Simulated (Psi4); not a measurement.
**HF/3-21G run of CS (SMILES [C-]#[S+])**

What is the vertical singlet–triplet gap of CS at HF/3-21G? 

The results are computed with Psi4 1.11.

16 further runs of the same task are left out: 16 that didn't finish.

**Measured values to compare with.**

From NIST CCCBDB, for the gas: dipole moment 1.98 D.

How close the calculation comes is told below.

### Step 1. The molecule

The species is CS (2 atoms), meant as a singlet with charge 0. As SMILES, `[C-]#[S+]`. The bond length is the measured one.

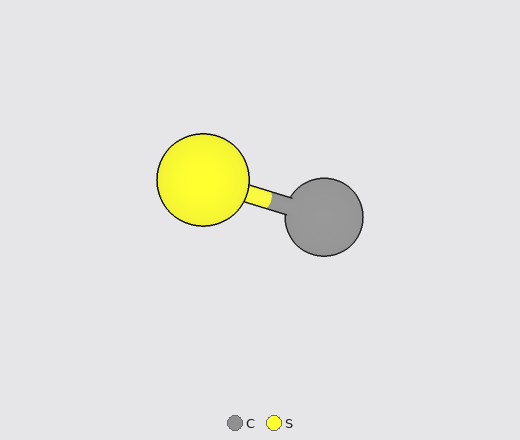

Viewed from a chosen angle; carbon grey, sulfur yellow.

### Step 2. A single-point energy at HF/3-21G

Contents of calc.inp:

```
memory 1600 mb

molecule {
  C      0.000000     0.000000     0.000000
  S      0.000000     0.000000     1.534941
  symmetry c1
  no_reorient
  no_com
}

set puream true
set e_convergence 1e-09
set d_convergence 1e-08
set scf_type pk

energy('scf/3-21G')
```

The run is started by

```bash
$ psi4 -n 1 calc.inp calc.out
```

calc.out:

```text
[...]
  Running in c1 symmetry.
[...]
  Nuclear repulsion =   33.096394079199136
[...]
  Multiplicity = 1
[...]
  Nalpha       = 11
  Nbeta        = 11
[...]
    Number of basis functions: 22
[...]
   @RHF iter   1:  -433.11146907847092   -5.67225e-01   4.57851e-03 ADIIS/DIIS
[...]
   @RHF iter  10:  -433.12208616317190    5.68434e-14   1.53382e-09 DIIS
[...]
    Orbital Energies [Eh]
    ---------------------
    Doubly Occupied:
       1A    -91.356081     2A    -11.318742     3A     -8.965074
       4A     -6.640406     5A     -6.635226     6A     -6.635226
       7A     -1.143335     8A     -0.687403     9A     -0.471276
      10A     -0.471276    11A     -0.466580
[...]
  @RHF Final Energy:  -433.12208616317190
   => Energetics <=
    Nuclear Repulsion Energy =             33.0963940791991362
    One-Electron Energy =                -662.8557105503100502
    Two-Electron Energy =                 196.6372303079389781
    Total Energy =                       -433.1220861631719004
[...]
 Multipole Moments:
 ------------------------------------------------------------------------------------
     Multipole            Electronic (a.u.)      Nuclear  (a.u.)        Total (a.u.)
 ------------------------------------------------------------------------------------
 L = 1.  Multiply by 2.5417464519 to convert [e a0] to [Debye]
 Dipole X            :          0.0000000            0.0000000            0.0000000
 Dipole Y            :         -0.0000000            0.0000000           -0.0000000
 Dipole Z            :        -46.0209289           46.4098897            0.3889609
 Magnitude           :                                                    0.3889609
[...]
```

Wall time 0.8 s (1 thread of AMD EPYC 9R45 (Zen 5), shared host); peak memory 0.18 GiB.

### Step 3. The triplet: energy and gradient at UHF/3-21G

Contents of job.in:

```
memory 1600 mb

molecule {
  0 3
  C      0.00000000     0.00000000     0.00000000
  S      0.00000000     0.00000000     2.90061811
  units bohr
  symmetry c1
  no_reorient
  no_com
}

set reference uhf
set puream true
set e_convergence 1e-09
set d_convergence 1e-08
set scf_type pk
set maxiter 100

e, wfn = gradient("scf/3-21G", return_wfn=True)
oeprop(wfn, "DIPOLE", "MAYER_INDICES", "WIBERG_LOWDIN_INDICES")
```

The run is started by

```bash
$ psi4 -n 1 job.in job.out
```

job.out:

```text
[...]
  Running in c1 symmetry.
[...]
  Nuclear repulsion =   33.096394064780903
[...]
  Multiplicity = 3
[...]
  Nalpha       = 12
  Nbeta        = 10
[...]
    Number of basis functions: 22
[...]
   @UHF iter   1:  -433.00425190909607   -4.60008e-01   7.64774e-03 ADIIS/DIIS
[...]
   @UHF iter  16:  -433.04803407880007   -1.53477e-12   3.11775e-09 DIIS
[...]
   @S^2 Observed:                2.382734106E+00
[...]
    Orbital Energies [Eh]
    ---------------------
    Alpha Occupied:
       1A    -91.345173     2A    -11.300629     3A     -8.948808
       4A     -6.627329     5A     -6.621673     6A     -6.609674
       7A     -1.142959     8A     -0.761766     9A     -0.568996
      10A     -0.544482    11A     -0.495410    12A     -0.313969
    Alpha Virtual:
      13A      0.032397    14A      0.283439    15A      0.585116
      16A      0.694710    17A      0.719997    18A      0.726953
      19A      0.896752    20A      0.898498    21A      0.926267
      22A      1.626822
[...]
  @UHF Final Energy:  -433.04803407880007
   => Energetics <=
    Nuclear Repulsion Energy =             33.0963940647809025
    One-Electron Energy =                -663.0056699649771872
    Two-Electron Energy =                 196.8612418213961632
    Total Energy =                       -433.0480340788000717
  UHF NO Occupations:
  HONO-2 :   10  A 1.7892610
  HONO-1 :   11  A 1.0000000
[...]
  -Total Gradient:
     Atom            X                  Y                   Z
    ------   -----------------  -----------------  -----------------
       1        0.000000000000     0.000000000000     0.119150152266
       2       -0.000000000000    -0.000000000000    -0.119150152278
[...]
 Multipole Moments:
 ------------------------------------------------------------------------------------
     Multipole            Electronic (a.u.)      Nuclear  (a.u.)        Total (a.u.)
 ------------------------------------------------------------------------------------
 L = 1.  Multiply by 2.5417464519 to convert [e a0] to [Debye]
 Dipole X            :         -0.0000000            0.0000000           -0.0000000
 Dipole Y            :          0.0000000            0.0000000            0.0000000
 Dipole Z            :        -46.7152010           46.4098898           -0.3053112
 Magnitude           :                                                    0.3053112
[...]
```

Wall time 0.82 s (1 thread of AMD EPYC 9R45 (Zen 5), shared host); peak memory 0.18 GiB.

### Step 4. Summary of results

Level: HF/3-21G.

| quantity | value |
| --- | --- |
| singlet: total energy | -433.12209 Eh |
| singlet: dipole moment | 0.99 D |
| singlet: HOMO energy | -12.70 eV |
| singlet: LUMO energy | 1.86 eV |
| singlet: HOMO–LUMO gap | 14.55 eV |
| triplet: total energy | -433.04803 Eh |
| triplet: dipole moment | 0.78 D |
| triplet: HOMO energy (highest over α and β) | -8.54 eV |
| triplet: LUMO energy (lowest over α and β) | 0.88 eV |
| triplet: ⟨S²⟩ | 2.383 |
| triplet: largest force on an atom | 6.127 eV/Å |
| vertical energy of the triplet above the singlet | 2.015 eV |

At this shape the triplet lies 2.02 eV (46 kcal/mol) above the singlet. At HF/3-21G: The measured dipole moment is 1.98 D (NIST CCCBDB); the computed value is 0.99 D (50 %) too low. ⟨S²⟩ (triplet) is 2.38 where a pure triplet has 2.00: the reference is spin-contaminated.
